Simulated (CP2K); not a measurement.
# H2CO (formaldehyde): PM6

Aim: the vertical ionisation energy of H2CO (formaldehyde) at PM6, from 2 runs. 

Program for the calculation: CP2K 2026.2.

3 further runs of the same task are left out: 3 that didn't finish.

**What was measured.**

From NIST CCCBDB, for the gas: vertical ionisation energy 10.88 eV; dipole moment 2.33 D.

How close the calculation comes is told below.

**1. Starting point**

The species is H2CO (4 atoms), meant as a singlet with charge 0. As SMILES, `C=O`. The coordinates come from a PBE0-D4/def2-TZVP relaxation.

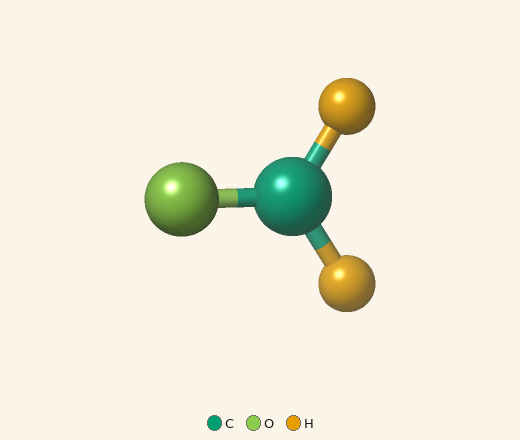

Viewed from a chosen angle; carbon teal, oxygen green, hydrogen amber.

**2. A single-point energy at PM6**

The input, calc.inp:

```
&global
   project_name calc
   run_type ENERGY
   print_level MEDIUM
&end

&force_eval
   method QUICKSTEP
   &dft
      &qs
         method PM6
         eps_default 1.0E-10
         &se
            &coulomb
               cutoff [angstrom] 50
               rc_range [angstrom] 0
            &end
            &exchange
               cutoff [angstrom] 50
               rc_range [angstrom] 0
            &end
         &end
      &end
      &poisson
         periodic NONE
         poisson_solver ANALYTIC
      &end
      ! SCF settings
      &scf
         scf_guess ATOMIC
         eps_scf 1.0E-06
         max_scf 50
         &ot
            minimizer DIIS
            preconditioner FULL_ALL
         &end
         &outer_scf
            eps_scf 1.0E-06
            max_scf 8
         &end
      &end
      ! extra output
      &print
         &moments
            periodic F
            reference COM
            max_moment 1
         &end
         &mo_cubes
            nlumo 3
            nhomo -1
            write_cube F
         &end
         &hirshfeld OFF
         &end
      &end
   &end
   &subsys
      ! vacuum box
      &cell
         abc 13.2 13.7 13.6
         periodic NONE
      &end
      &coord
         C      6.523600     7.118900     6.791300
         O      7.218400     7.665500     7.595900
         H      5.981600     7.680800     6.004100
         H      6.382100     6.019200     6.787100
      &end
   &end
&end
```

On the command line:

```
OMP_NUM_THREADS=1 cp2k.psmp calc.inp > calc.out
```

Standard output (excerpt; [...] marks lines left out):

```text
CP2K| version string:                                       CP2K version 2026.2
[...]
 GLOBAL| Method name                                                        CP2K
[...]
 GLOBAL| Run type                                                         ENERGY
[...]
                             - Atoms:                                          4
[...]
                             - Spherical basis functions:                     10
[...]
 Number of electrons:                                                         12
[...]
     1 OT DIIS     0.15E+00    0.0     0.41536088       -13.6274953404 -1.36E+01
[...]
     3 OT DIIS     0.15E+00    0.0     0.00000031       -16.1777211374 -1.51E-11
  *** SCF run converged in     3 steps ***
  Core-core repulsion energy [eV]:                            386.89322689988882
  Core Hamiltonian energy [eV]:                              -724.18431383853078
  Two-electron integral energy [eV]:                         -205.85418571130958
  Electronic energy [eV]:                                    -827.11140669418558
  Total energy [eV]:                                         -440.21817979429676
  Atomic reference energy [eV]:                               439.33464042624860
  Heat of formation [kcal/mol]:                               -20.37490347253988
[...]
 SE_DIPOLE| Moment [Debye]          1.60562392       1.26314586       1.85932238
 SE_DIPOLE| Derivative [a.u.]       0.00000000       0.00000000       0.00000000
 *** WARNING in qs_scf_post_se.F:140 :: Printing of MO cube files not ***
 *** implemented for Semi-Empirical method.                           ***
 ENERGY| Total FORCE_EVAL ( QS ) energy [hartree]            -16.177721137406646
[...]
```

It took 0.69 s on 1 thread of Arm Neoverse V1, shared host.

**3. The doublet cation, same level**

The input, molecule.inp:

```
&GLOBAL
  PROJECT molecule
  RUN_TYPE ENERGY
  PRINT_LEVEL MEDIUM
&END

&FORCE_EVAL
  METHOD Quickstep
  &DFT
    CHARGE 1
    MULTIPLICITY 2
    LSD T
    &QS
      METHOD PM6
      EPS_DEFAULT 1.0E-10
      &SE
        &COULOMB
          CUTOFF [angstrom] 50
          RC_RANGE [angstrom] 0
        &END
        &EXCHANGE
          CUTOFF [angstrom] 50
          RC_RANGE [angstrom] 0
        &END
      &END
    &END
    ! cluster boundary conditions
    &POISSON
      PERIODIC NONE
      POISSON_SOLVER ANALYTIC
    &END
    &SCF
      SCF_GUESS ATOMIC
      EPS_SCF 1.0E-06
      MAX_SCF 50
      &OT
        MINIMIZER DIIS
        PRECONDITIONER FULL_ALL
      &END
      &OUTER_SCF
        EPS_SCF 1.0E-06
        MAX_SCF 8
      &END
    &END
    &PRINT
      &MOMENTS
        PERIODIC F
        REFERENCE COM
        MAX_MOMENT 1
      &END
      &MO_CUBES
        NLUMO 3
        NHOMO -1
        WRITE_CUBE F
      &END
      &HIRSHFELD OFF
      &END
    &END
  &END
  &SUBSYS
    &CELL
      ABC 13.2 13.7 13.6
      PERIODIC NONE
    &END
    &COORD
      C      6.523600     7.118900     6.791300
      O      7.218400     7.665500     7.595900
      H      5.981600     7.680800     6.004100
      H      6.382100     6.019200     6.787100
    &END
  &END
&END
```

On the command line:

```
OMP_NUM_THREADS=1 cp2k.psmp -i molecule.inp -o molecule.out
```

Standard output (excerpt; [...] marks lines left out):

```text
CP2K| version string:                                       CP2K version 2026.2
[...]
 GLOBAL| Method name                                                        CP2K
[...]
 GLOBAL| Run type                                                         ENERGY
[...]
                             - Atoms:                                          4
[...]
                             - Spherical basis functions:                     10
[...]
 Number of electrons:                                                          6
[...]
     1 OT DIIS     0.15E+00    0.0     0.22880371       -13.1862516935 -1.32E+01
[...]
     4 OT DIIS     0.15E+00    0.0     0.00000083       -15.8163026975 -5.67E-10
  *** SCF run converged in     4 steps ***
  Core-core repulsion energy [eV]:                            386.89322689988882
  Core Hamiltonian energy [eV]:                              -675.15119980653947
  Two-electron integral energy [eV]:                         -284.25102197158884
  Electronic energy [eV]:                                    -817.27671079233392
  Total energy [eV]:                                         -430.38348389244504
  Atomic reference energy [eV]:                               439.33464042624860
  Heat of formation [kcal/mol]:                               206.41858975309890
[...]
 SE_DIPOLE| Moment [Debye]          1.44952961       1.14058864       1.67844955
 SE_DIPOLE| Derivative [a.u.]       0.00000000       0.00000000       0.00000000
 *** WARNING in qs_scf_post_se.F:140 :: Printing of MO cube files not ***
 *** implemented for Semi-Empirical method.                           ***
 ENERGY| Total FORCE_EVAL ( QS ) energy [hartree]            -15.816302697473752
[...]
```

Run time: 1.1 s. Hardware: 1 thread of Arm Neoverse V1, shared host.

**4. Outcome**

At PM6:

```
                                          quantity           value
                        singlet H2CO: total energy    -16.17772 Eh
                       singlet H2CO: dipole moment          2.76 D
                   singlet H2CO: heat of formation  -20.4 kcal/mol
                      doublet cation: total energy    -15.81630 Eh
                 doublet cation: heat of formation  206.4 kcal/mol
vertical ionisation energy (to the doublet cation)        9.835 eV
```

What this shows: Removing an electron at fixed nuclei costs 9.83 eV (949 kJ/mol). The measured vertical value is 10.88 eV (NIST CCCBDB): this level is 1.05 eV (10 %) too low. Experiment gives 2.33 D for the dipole moment (NIST CCCBDB), so the computed value is 0.43 D (19 %) too high.
